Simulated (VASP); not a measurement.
## Ta: geometry relaxation (part 1 of 2)

The run: geometry relaxation of Ta (Im-3m, 1 atom in the cell). Method and program: Kohn-Sham DFT of a periodic cell, PBE, VASP PAW PBE potentials, recommended, no spin polarisation (VASP 6.6.1).

The structure derives from an entry of the Crystallography Open Database.

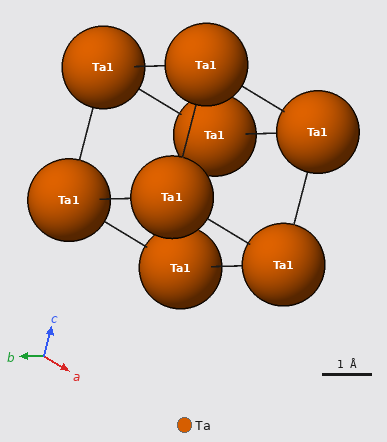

Figure 1. The structure as given in the input (spheres-only view of the cell of the calculation, seen at an oblique angle; atoms are numbered from 1 in the order of the input).

### INCAR
```
  PREC = Accurate
  ENCUT = 200
  EDIFF = 1E-7
  ISMEAR = 0
  SIGMA = 0.1
  LREAL = F
  LASPH = T
  NELM = 100
  ALGO = Normal
  ISIF = 3
  LWAVE = F
  LCHARG = F
  GGA = PE
  IBRION = 2
  NSW = 80
  EDIFFG = -0.002
```

### KPOINTS
```
Automatic mesh
0
Gamma
  18 18 18
```

### POSCAR
```
Ta
1.0
   -1.6512800000      1.6512800000      1.6512800000
    1.6512800000     -1.6512800000      1.6512800000
    1.6512800000      1.6512800000     -1.6512800000
Ta
1
Direct
    0.0000000000      0.0000000000      0.0000000000
```

Launched with:
```bash
cat potpaw_PBE.64/Ta_pv/POTCAR > POTCAR
mpirun -np 1 vasp_std > vasp.out
```

### OSZICAR
```
N       E                     dE             d eps       ncg     rms          rms(c)
DAV:   1     0.140087785328E+02    0.14009E+02   -0.41359E+03  3665   0.576E+02
DAV:   2    -0.120114718156E+02   -0.26020E+02   -0.25408E+02  4132   0.142E+02
DAV:   3    -0.122878484060E+02   -0.27638E+00   -0.27404E+00  3949   0.151E+01
DAV:   4    -0.122889447518E+02   -0.10963E-02   -0.10959E-02  4001   0.837E-01
DAV:   5    -0.122889513626E+02   -0.66108E-05   -0.66104E-05  3981   0.525E-02    0.141E+01
DAV:   6    -0.119254374625E+02    0.36351E+00   -0.39334E-01  3645   0.752E+00    0.686E+00
DAV:   7    -0.118146770291E+02    0.11076E+00   -0.32459E-01  3677   0.650E+00    0.376E-01
DAV:   8    -0.118132767002E+02    0.14003E-02   -0.35508E-03  3779   0.738E-01    0.983E-02
DAV:   9    -0.118132474936E+02    0.29207E-04   -0.10517E-04  3729   0.117E-01    0.350E-02
DAV:  10    -0.118132462065E+02    0.12870E-05   -0.34892E-06  3864   0.244E-02    0.445E-03
DAV:  11    -0.118132452722E+02    0.93433E-06   -0.10559E-07  2656   0.428E-03    0.327E-04
DAV:  12    -0.118132450468E+02    0.22540E-06   -0.53308E-09  1840   0.579E-04    0.131E-04
DAV:  13    -0.118132450423E+02    0.45547E-08   -0.57215E-10  1818   0.237E-04
   1 F= -.11813245E+02 E0= -.11810215E+02  d E =-.118132E+02
       N       E                     dE             d eps       ncg     rms          rms(c)
DAV:   1    -0.118295192942E+02   -0.16274E-01   -0.60795E-01  3555   0.112E+01    0.130E+00
DAV:   2    -0.118145679483E+02    0.14951E-01   -0.19706E-02  3579   0.173E+00    0.455E-01
DAV:   3    -0.118112672805E+02    0.33007E-02   -0.10697E-02  3609   0.125E+00    0.148E-01
DAV:   4    -0.118113666881E+02   -0.99408E-04   -0.11469E-04  4118   0.874E-02    0.201E-02
DAV:   5    -0.118113676985E+02   -0.10104E-05   -0.78800E-06  3649   0.327E-02    0.999E-03
DAV:   6    -0.118113686043E+02   -0.90577E-06   -0.32683E-07  3658   0.556E-03    0.915E-04
DAV:   7    -0.118113686239E+02   -0.19623E-07   -0.32246E-09  1819   0.596E-04
   2 F= -.11811369E+02 E0= -.11808361E+02  d E =0.187642E-02
       N       E                     dE             d eps       ncg     rms          rms(c)
DAV:   1    -0.118234181973E+02   -0.12050E-01   -0.33457E-01  3554   0.840E+00    0.953E-01
DAV:   2    -0.118153620687E+02    0.80561E-02   -0.10920E-02  3577   0.127E+00    0.335E-01
DAV:   3    -0.118135208490E+02    0.18412E-02   -0.58054E-03  3603   0.913E-01    0.105E-01
DAV:   4    -0.118135212151E+02   -0.36613E-06   -0.61719E-05  4089   0.636E-02    0.146E-02
DAV:   5    -0.118135199318E+02    0.12834E-05   -0.39473E-06  3660   0.228E-02    0.740E-03
DAV:   6    -0.118135193437E+02    0.58804E-06   -0.14902E-07  3165   0.353E-03    0.549E-04
DAV:   7    -0.118135193267E+02    0.17059E-07   -0.30740E-09  1799   0.486E-04
   3 F= -.11813519E+02 E0= -.11810493E+02  d E =-.274284E-03
```

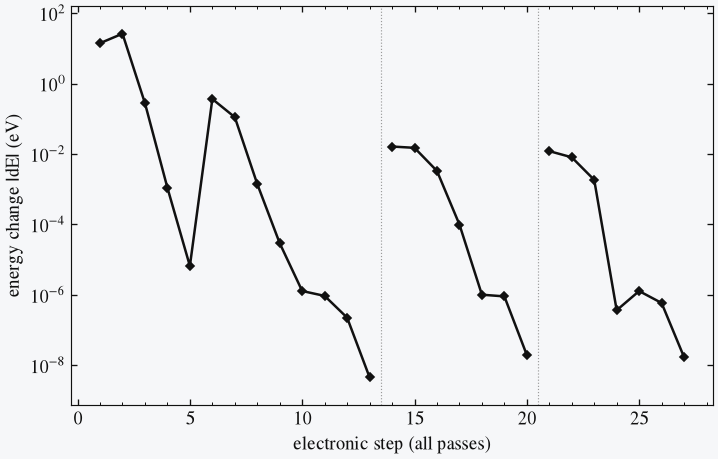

Figure 2. Convergence of the self-consistent field: energy change |dE| against the electronic step. Each stretch between dotted lines is the SCF of one geometry step of a relaxation. The 3 ionic steps take 7 to 13 electronic steps each. The density is held fixed in the first few steps, and dE rises again when its update begins.

### Parts of OUTCAR
```
PREC = Accurate
   ENCUT = 200
   EDIFF = 1E-7
   ISMEAR = 0
   LREAL = F
   LASPH = T
   NELM = 100
   ISIF = 3
   GGA = PE
   IBRION = 2
   NSW = 80
   EDIFFG = -0.002

 ion  position               nearest neighbor table
   1  0.000  0.000  0.000-

  LATTYP: Found a body centered cubic cell.
 ALAT       =     3.3025600000

  Lattice vectors:

 A1 = (  -1.6512800000,   1.6512800000,   1.6512800000)
 A2 = (   1.6512800000,  -1.6512800000,   1.6512800000)
 A3 = (   1.6512800000,   1.6512800000,  -1.6512800000)

Analysis of symmetry for initial positions (statically):
=====================================================================
 Subroutine PRICEL returns:
 Original cell was already a primitive cell.

 Routine SETGRP: Setting up the symmetry group for a
 body centered cubic supercell.

 Subroutine GETGRP returns: Found 48 space group operations
 (whereof 48 operations were pure point group operations)
 out of a pool of 48 trial point group operations.

The static configuration has the point symmetry O_h .

Analysis of symmetry for dynamics (positions and initial velocities):
=====================================================================
 Subroutine PRICEL returns:
 Original cell was already a primitive cell.

 Routine SETGRP: Setting up the symmetry group for a
 body centered cubic supercell.

 Subroutine GETGRP returns: Found 48 space group operations
 (whereof 48 operations were pure point group operations)
 out of a pool of 48 trial point group operations.

The dynamic configuration has the point symmetry O_h .

 Subroutine INISYM returns: Found 48 space group operations
 (whereof 48 operations are pure point group operations),
 and found     1 'primitive' translations

----------------------------------------------------------------------------------------

                                     Primitive cell

  volume of cell :      18.0104

  direct lattice vectors                    reciprocal lattice vectors
    -1.651280000  1.651280000  1.651280000     0.000000000  0.302795407  0.302795407
     1.651280000 -1.651280000  1.651280000     0.302795407  0.000000000  0.302795407
     1.651280000  1.651280000 -1.651280000     0.302795407  0.302795407  0.000000000

  length of vectors
     2.860100858  2.860100858  2.860100858     0.428217371  0.428217371  0.428217371

  position of ions in fractional coordinates (direct lattice)
     0.000000000  0.000000000  0.000000000

  ion indices of the primitive-cell ions
   primitive index   ion index
                 1           1

----------------------------------------------------------------------------------------

 KPOINTS: Automatic mesh

Automatic generation of k-mesh.
 Grid dimensions read from file:
 generate k-points for:   18   18   18

 Generating k-lattice:

  Cartesian coordinates                     Fractional coordinates (reciprocal lattice)
     0.000000000  0.016821967  0.016821967     0.055555556  0.000000000  0.000000000
     0.016821967  0.000000000  0.016821967     0.000000000  0.055555556  0.000000000
     0.016821967  0.016821967  0.000000000     0.000000000  0.000000000  0.055555556

  Length of vectors
     0.023789854  0.023789854  0.023789854

  Shift w.r.t. Gamma in fractional coordinates (k-lattice)
     0.000000000  0.000000000  0.000000000

 Subroutine IBZKPT returns following result:
 ===========================================

 Found    195 irreducible k-points:

 Following reciprocal coordinates:
            Coordinates               Weight
  0.000000  0.000000  0.000000      1.000000
  0.055556  0.000000  0.000000     12.000000
  0.111111  0.000000  0.000000     12.000000
  0.166667  0.000000  0.000000     12.000000
  0.222222  0.000000  0.000000     12.000000
  0.277778  0.000000  0.000000     12.000000
  0.333333  0.000000  0.000000     12.000000
  0.388889  0.000000  0.000000     12.000000
  0.444444  0.000000  0.000000     12.000000
  0.500000  0.000000  0.000000      6.000000
  0.055556  0.055556  0.000000     24.000000
  0.111111  0.055556 -0.000000     48.000000
  0.166667  0.055556  0.000000     48.000000
  0.222222  0.055556 -0.000000     48.000000
  0.277778  0.055556 -0.000000     48.000000
  0.333333  0.055556  0.000000     48.000000
  0.388889  0.055556 -0.000000     48.000000
  0.444444  0.055556  0.000000     48.000000
  0.111111  0.111111  0.000000     24.000000
  0.166667  0.111111  0.000000     48.000000
  0.222222  0.111111 -0.000000     48.000000
  0.277778  0.111111  0.000000     48.000000
  0.333333  0.111111  0.000000     48.000000
  0.388889  0.111111  0.000000     48.000000
 [... further k-points ...]
   k-points           NKPTS =    195   k-points in BZ     NKDIM =    195   number of bands    NBANDS=      9
   number of dos      NEDOS =    301   number of ions     NIONS =      1
   total plane-waves  NPLWV =   2744
   dimension x,y,z NGX =    14 NGY =   14 NGZ =   14
   dimension x,y,z NGXF=    28 NGYF=   28 NGZF=   28
   ions per type =               1
   NGX,Y,Z   is equivalent  to a cutoff of   8.14,  8.14,  8.14 a.u.
   NGXF,Y,Z  is equivalent  to a cutoff of  16.28, 16.28, 16.28 a.u.
 SYSTEM =  unknown system
   PREC   = accura    normal or accurate (medium, high low for compatibility)
   ISTART =      0    job   : 0-new  1-cont  2-samecut
   ICHARG =      2    charge: 1-file 2-atom 10-const
   ISPIN  =      1    spin polarized calculation?
   LNONCOLLINEAR =      F non collinear calculations
   LSORBIT =      F    spin-orbit coupling
   LASPH  =      T    aspherical Exc in radial PAW
   ENCUT  =  200.0 eV  14.70 Ry    3.83 a.u.   3.30  3.30  3.30*2*pi/ulx,y,z
   NELM   =    100;   NELMIN=  2; NELMDL= -5     # of ELM steps
   EDIFF  = 0.1E-06   stopping-criterion for ELM
   LREAL  =      F    real-space projection
   EDIFFG = -.2E-02   stopping-criterion for IOM
   NSW    =     80    number of steps for IOM
   IBRION =      2    ionic relax: 0-MD 1-quasi-New 2-CG
   NFREE  =      1    steps in history (QN), initial steepest desc. (CG)
   ISIF   =      3    stress and relaxation
   ISYM   =      2    0-nonsym 1-usesym 2-fastsym
   POTIM  = 0.5000    time-step for ionic-motion
   TEBEG  =    0.0;   TEEND  =   0.0 temperature during run
   PSTRESS=    0.0 pullay stress
   NELECT =      11.0000    total number of electrons
   NUPDOWN=      -1.0000    fix difference up-down
   EMIN   =  10.00;   EMAX   =-10.00  energy-range for DOS
   EFERMI =   0.00;   METHOD = LEGACY
   ISMEAR =     0;   SIGMA  =   0.10  broadening in eV -4-tet -1-fermi 0-gaus
   EFERMI_NEDOS =   21; number of points for ismear=-14 and -15
   IALGO  =     38    algorithm
   IMIX   =      4    mixing-type and parameters
     AMIX     =   0.40;   BMIX     =  1.00
     AMIX_MAG =   1.60;   BMIX_MAG =  1.00
  volume/ion in A,a.u.               =      18.01       121.54
  Fermi-wavevector in a.u.,A,eV,Ry     =   1.388988  2.624806 26.249534  1.929286
  Thomas-Fermi vector in A             =   2.513061
   LORBIT       =      0    0 simple, 1 ext, 2 COOP (PROOUT), +10 PAW based schemes
   GGA     = PE    functional components
   LHFCALC =     F    Hartree Fock is set to
   AEXX    =    0.0000 exact exchange contribution
   IVDW    =     0    specifies the selected vdW correction
   LEPSILON=     F    determine dielectric tensor
   LRPA    =     F    only Hartree local field effects (RPA)
 conjugate gradient relaxation of ions
 non-spin polarized calculation
 Gauss-broadening in eV      SIGMA  =   0.10
  energy-cutoff  :      200.00
  volume of cell :       18.01
 maximum number of plane-waves:       135
 NGX is ok and might be reduce to    14
   NGX =  7   NGY =  7   NGZ =  7

--------------------------------------- Ionic step        1  -------------------------------------------

 number of electron      11.0000020 magnetization
```

Run time: the PBE cell relaxation behind this took 9 s of wall time on one MPI rank of Intel Xeon Platinum 8488C (Sapphire Rapids). The host was shared, so the time is rough.
